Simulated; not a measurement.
Single-point calculation, with input and output: HfO2

HfO2 (P4₂/mnm, 6 atoms in the cell), computed with DFT PBE, scalar-relativistic, plane waves, PAW, PAW set soft_1, no spin polarisation.

The structure derives from a Materials Project entry. Figures and captions count atoms from 1; the log counts them from 0 in places.

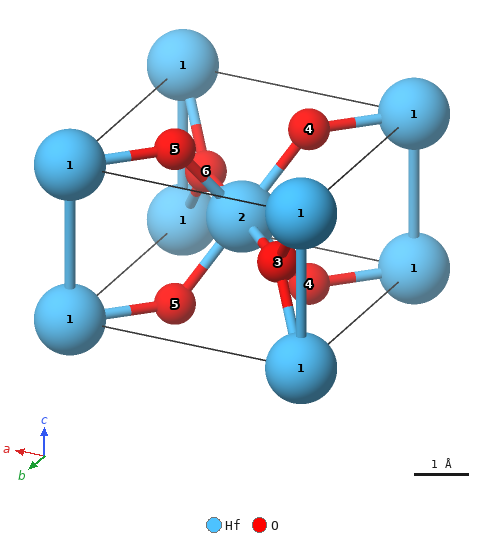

*The structure (ball-and-stick view of the cell of the calculation, seen at an oblique angle; atoms are numbered from 1 in the order of the input).*

**Summary**

```json
{"quantity": "outcome", "value": "converged"}
{"quantity": "space group (tolerance 0.01 Å)", "value": "P4₂/mnm (136)"}
{"quantity": "electrons treated", "value": "76"}
{"quantity": "free energy", "value": "−33724.8241 eV"}
{"quantity": "Fermi energy", "value": "13.606 eV"}
{"quantity": "gap on the k-point mesh", "value": "4.04 eV"}
{"quantity": "pressure", "value": "8.64 GPa"}
{"quantity": "largest force (length of the vector)", "value": "0.081 eV/Å"}
{"quantity": "hardware", "value": "4 threads of Arm Neoverse N1, 98 GiB of memory available, shared host"}
{"quantity": "wall time", "value": "3.3 s (CPU time 12 s)"}
{"quantity": "peak memory", "value": "0.41 GiB"}
```

Spin–orbit coupling is left out, which matters for Hf. The cell is under a pressure of 8.6 GPa at this level, so it is not at its equilibrium volume.

**The input**
```yaml
crystal:
  lattice:
    - [4.81353299, 0.0, 0.0]
    - [0.0, 4.81353299, 0.0]
    - [0.0, 0.0, 3.20541541]
  atoms:
    - { symbol: Hf, position: [0.0, 0.0, 0.0] }
    - { symbol: Hf, position: [0.5, 0.5, 0.5] }
    - { symbol: O, position: [0.19495512, 0.80504488, 0.5] }
    - { symbol: O, position: [0.30504488, 0.30504488, 0.0] }
    - { symbol: O, position: [0.69495512, 0.69495512, 0.0] }
    - { symbol: O, position: [0.80504488, 0.19495512, 0.5] }
basis:
  ecutwfc: 420
kpoints:
  mp_grid: { grid: [4, 4, 6] }
hamiltonian:
  xc: pbe
  pseudopotentials: { kind: paw, paw: { folder: soft_1 } }
scf:
  occupations: { method: gaussian, width: 0.1 }
output:
  forces: true
  stress: true
  eigenvalues: true
```

Command:
```bash
dft run input.yaml --threads 4 --pin off --max-ram 8192MiB --backend cpu --events-out ev --progress --plain --runs-dir out
```

**Log**
```
Engine: dft, aarch64-unknown-linux-gnu
Pseudopotentials: kind: paw
Pseudopotential: Hf, paw, valence charge 26, recommended cutoff 420 eV (normal), [file]
Pseudopotential: O, paw, valence charge 6, recommended cutoff 420 eV (normal), [file]
Functional definition: PBE
  parameter kappa = 0.804
  parameter beta = 0.06672455060314922
  exchange = pbe_x(kappa = kappa, mu = beta*pi^2/3)
  correlation = pbe_c(beta = beta)
Crystal: 6 atoms, lattice volume = 74.270 Å³
Basis set: ecut = 420 eV, 1439 PW (Γ), exchange–correlation on 72×72×48 points (8 copies of the dense FFT grid, shifted against one another)
Bands: 46, of which v1, the nominal top of the filled ones, is band 38 counted from 1 (37 counted from 0)
Symmetry: 16 space group operations
Space group: P42/mnm (ITA 136), of the structure as read, at distance tolerance 4.2e-5 Å
k-points: 24 of 96
Non-local potential: Hf, projectors of the file, l = 0: 3, l = 1: 2, l = 2: 2, l = 3: 3
Non-local potential: O, projectors of the file, l = 0: 2, l = 1: 2, l = 2: 1
PAW form: soft (Blöchl's): semilocal exchange-correlation on the pseudo side does not see the compensation charge
PAW one-centre angular grid: Hf, 590 points (default); XC on 64 Gauss nodes
PAW one-centre angular grid: O, 110 points (default); XC on 64 Gauss nodes
Initial density: superposition of atomic densities (chi_scale 0.1, normalization cell, long waves kept (reshape's long-wave potential 0.00 eV rms))
Initial wavefunctions: pseudopotential atomic-orbital guess
Functional: x = pbe(κ = 0.804, μ = 0.2195149727645171), c = pbe(β = 0.06672455060314922)
SCF iter   1: F=—  HF=-33726.189366 eV  |F-HF|=—  |Δ(HF+E_count)|=         —  Δρ=8.40e-2  dr2=4.36e0  ethr=3.10e-3  ⟨swp⟩=5.3  Hψ=3522  notcnv=0
preconditioner: auto → Resta (q_TF=auto, 2.739 Å⁻¹)  ε∞=4.6  [insulator: Δε(μ)=3.225 eV  Ē_g=19.146 eV  σ=0.100 eV  W_gap=1.00  n_scr=30 (ndim 8)  ℏωp=36.6 eV  f_vac=0.005  D(μ)=0.00/eV (n_scr^D=0)  ε∞_Penn≈4.6]
SCF iter   2: F=—  HF=-33725.191233 eV  |F-HF|=—  |Δ(HF+E_count)|=   9.98e-1  Δρ=4.13e-2  dr2=1.20e0  ethr=3.10e-3  ⟨swp⟩=2.1  Hψ=2349  notcnv=0  defer=47
SCF iter   3: F=—  HF=-33724.943363 eV  |F-HF|=—  |Δ(HF+E_count)|=   2.48e-1  Δρ=2.14e-2  dr2=2.99e-1  ethr=1.58e-3  ⟨swp⟩=2.0  Hψ=1918  notcnv=0  defer=47
SCF iter   4: F=—  HF=-33724.803118 eV  |F-HF|=—  |Δ(HF+E_count)|=   1.40e-1  Δρ=7.37e-3  dr2=2.88e-2  ethr=3.94e-4  ⟨swp⟩=2.1  Hψ=2162  notcnv=0  defer=45
SCF iter   5: F=—  HF=-33724.822853 eV  |F-HF|=—  |Δ(HF+E_count)|=   1.97e-2  Δρ=2.76e-3  dr2=3.98e-3  ethr=3.79e-5  ⟨swp⟩=2.0  Hψ=2092  notcnv=0  defer=24
automatic band count: iteration 5 solves 45 bands in place of 46: the levels show a gap, and the empty bands left out lie too high to hold charge; the band table lists the bands solved (type scf.n_extra_bands for more)
SCF iter   6: F=—  HF=-33724.823836 eV  |F-HF|=—  |Δ(HF+E_count)|=   9.83e-4  Δρ=7.83e-4  dr2=3.48e-4  ethr=5.24e-6  ⟨swp⟩=2.0  Hψ=1807  notcnv=0  defer=24
SCF iter   7: F=—  HF=-33724.823973 eV  |F-HF|=—  |Δ(HF+E_count)|=   1.38e-4  Δρ=3.97e-4  dr2=1.02e-4  ethr=4.58e-7  ⟨swp⟩=2.0  Hψ=1953  notcnv=0  defer=24
SCF iter   8: F=—  HF=-33724.824121 eV  |F-HF|=—  |Δ(HF+E_count)|=   1.47e-4  Δρ=6.79e-5  dr2=3.35e-6  ethr=1.34e-7  ⟨swp⟩=2.0  Hψ=1965  notcnv=0  defer=24
SCF iter   9: F=—  HF=-33724.824073 eV  |F-HF|=—  |Δ(HF+E_count)|=   4.80e-5  Δρ=1.48e-5  dr2=1.65e-7  ethr=4.40e-9  ⟨swp⟩=2.1  Hψ=1972  notcnv=0  defer=24
SCF iter  10: F=-33724.824073 eV  HF=-33724.824073 eV  |F-HF|=6.77e-9  |Δ(HF+E_count)|=   2.14e-7  Δρ=2.69e-6  dr2=3.97e-9  ethr=1.32e-10  ⟨swp⟩=10.5  Hψ=4832  notcnv=0
SCF 1 converged in 10 iterations: F = -33724.824073 eV  dr2 = 3.97e-9
  greatest PAW one-centre occupation: 0.999 electrons in one spin orbital (limit 2), on the Hf atom at site 1 (counted from 0), in its partial waves of l = 0
```

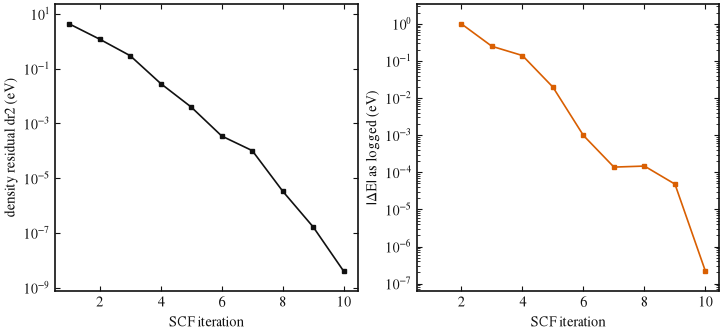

*Convergence of the self-consistent field: density residual dr2 and size of the energy change against the SCF iteration.*

The residual falls at every step.

```
SCF converged after 10 iterations
Free energy (F): -33724.824073 eV
Harris-Foulkes:  -33724.824073 eV  (|F-HF|=6.77e-9)
Internal energy: -33724.824073 eV  (E = F + TS)
E sigma→0 (E₀):  -33724.824073 eV
Fermi energy:    13.605786 eV
--- Per-component energies (eV) ---
  E_band       = -184.662686
  E_kinetic    = 1487.339842
  E_local      = -15433.599442  (includes V_loc(G=0)·N_el)
  E_nonlocal   = 339.827699
  E_hartree    = 7301.372327
  E_xc         = -819.460631
  E_vxc        = -875.018549  (∫ρ·V_xc dr)
  E_paw        = -16054.017747  (= ΣΔE_a)
  E_vpaw       = -305.962066  (= ΣTr[D̂ρ^β])
  E_aug_tail   = 0.003075  (compensation charges beyond the density's cutoff)
  E_ewald      = -10546.289195
  E_smearing   = -0.000000  (= −TS)
  E_closure    = 0.000000  (closes the sum)
  Σ components = -33724.824073   (vs F -33724.824073, Δ=0.00e0)
--- Forces (eV/Å), atoms counted from 1 ---
  atom   1  Hf     0.00000000    -0.00000000     0.00000000
  atom   2  Hf     0.00000000     0.00000000     0.00000000
  atom   3  O      0.05739174    -0.05739174     0.00000000
  atom   4  O     -0.05739174    -0.05739174     0.00000000
  atom   5  O      0.05739174     0.05739174     0.00000000
  atom   6  O     -0.05739174     0.05739174     0.00000000
  max |Σ_I F_I| component: 1.39e-17 eV/Å
--- Stress (GPa, compression-positive) ---
        8.235319       0.000000       0.000000
        0.000000       8.235319       0.000000
        0.000000       0.000000       9.436191
  P = ⅓ Tr σ = 8.6356 GPa (86.356 kbar)
--- Band table (eV; the first three rows and the last of 24) ---
  k-point 0: bands = ["-48.7353", "-48.7253", "-17.7099", "-17.7099", "-17.4059", "-17.4059", "-17.2844", "-17.2203", "-6.0951", "-5.3078", "-4.1725", "-4.1725", "1.4141", "1.4141", "1.4219", "1.4566", "1.4566", "1.4579", "1.4626", "1.4626", "1.4864", "1.4934", "1.5121", "1.5160", "1.6049", "1.6049", "6.0671", "6.5514", "7.2334", "8.0382", "8.0382", "9.7948", "9.7948", "10.0279", "10.9499", "11.2032", "11.2032", "11.5847", "15.6269", "15.7970", "16.9028", "17.2691", "17.2691", "17.9699", "19.5784"]
  k-point 1: bands = ["-48.7293", "-48.7206", "-17.6632", "-17.6632", "-17.4482", "-17.4029", "-17.4029", "-17.3966", "-5.7736", "-5.0788", "-4.3569", "-4.3569", "1.4225", "1.4225", "1.4323", "1.4576", "1.4600", "1.4600", "1.4643", "1.4643", "1.4815", "1.4864", "1.4992", "1.5097", "1.5800", "1.5800", "6.5194", "6.8880", "7.5221", "8.0314", "8.0314", "9.2895", "10.0641", "10.0856", "10.0856", "10.8688", "10.8688", "11.3931", "16.1459", "16.5637", "16.7238", "17.2193", "17.2193", "18.6266", "19.1964"]
  k-point 2: bands = ["-48.7167", "-48.7116", "-17.7559", "-17.7298", "-17.5565", "-17.5565", "-17.4085", "-17.4085", "-5.0973", "-4.7165", "-4.7165", "-4.6791", "1.4435", "1.4435", "1.4502", "1.4614", "1.4614", "1.4649", "1.4717", "1.4725", "1.4725", "1.4726", "1.4732", "1.5211", "1.5336", "1.5336", "7.5068", "7.5569", "8.1104", "8.2123", "8.2123", "8.3371", "8.8004", "10.0510", "10.0510", "10.5363", "10.5363", "10.6770", "16.6847", "17.0070", "17.4944", "17.4944", "17.6500", "18.2708", "20.1571"]
  k-point 23: bands = ["-48.7087", "-48.7087", "-17.8928", "-17.8928", "-17.4753", "-17.4753", "-17.4462", "-17.4462", "-4.9496", "-4.9496", "-4.5436", "-4.5436", "1.4515", "1.4515", "1.4616", "1.4616", "1.4632", "1.4632", "1.4693", "1.4693", "1.4700", "1.4700", "1.5084", "1.5084", "1.5191", "1.5191", "7.5105", "7.5105", "7.5820", "7.5820", "8.5152", "8.5152", "9.6102", "9.6102", "10.5182", "10.5182", "11.1247", "11.1247", "16.8001", "16.8001", "17.5291", "17.5291", "18.1157", "18.1157", "21.0214"]
```

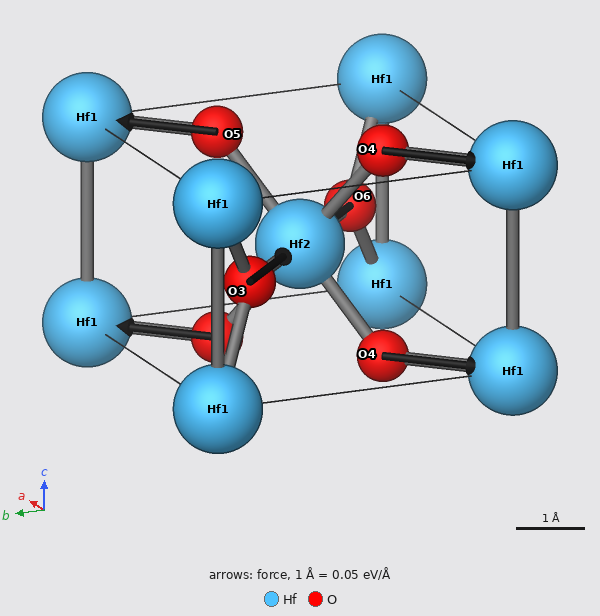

*Forces on the atoms as black arrows (ball-and-stick view of the cell of the calculation, seen at an oblique angle; atoms are numbered from 1 in the order of the input).*

The largest act on all 4 O atoms (0.08 eV/Å). The geometry is not a stationary point of this energy.

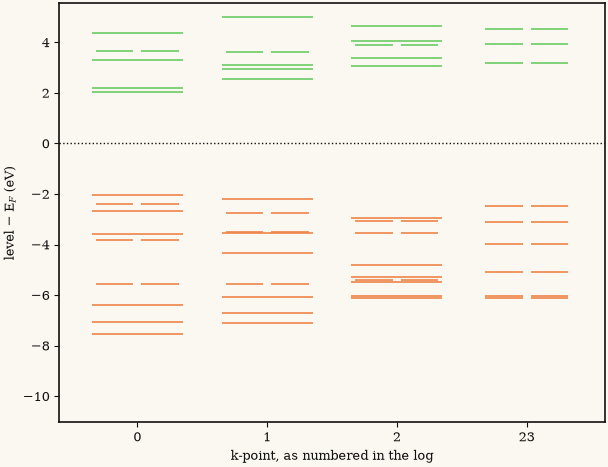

*Kohn–Sham levels near the Fermi level (dotted) at the few k-points that the log prints; levels within 0.02 eV of each other stand side by side.*

Among these points the highest filled and lowest empty levels are 4.04 eV apart, which is the gap on the mesh.
